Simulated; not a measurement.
# Bands of GaCuSe₂ along high-symmetry lines

GaCuSe₂, tetragonal, space group I4̄2d (No. 122), a = 5.619 Å and c = 11.026 Å. The bands below were taken from a PBE calculation with spin–orbit coupling by the program (a plane-wave cutoff of 420 eV and 4 × 4 × 4 k-points). Zero is the top of the valence band.

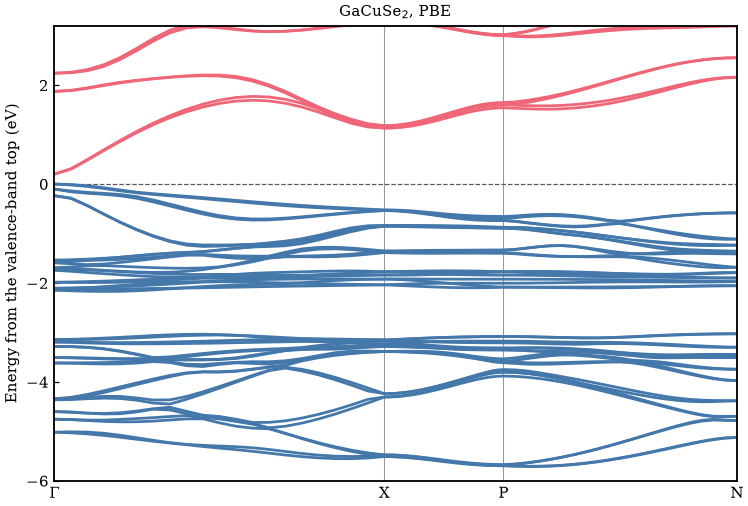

Both band edges lie at Γ on this path. The gap is 0.20 eV and direct on this path, to within 0.01 eV. Gaps from PBE tend to fall short of measured ones, often by a third or more.

Cost of the run (SCF and bands, PBE, spin-orbit, GaCuSe2, 8 atoms, k-mesh 4×4×4, cutoff 420 eV): 3.5 min of wall time on 4 threads of Arm Neoverse V2, shared host.
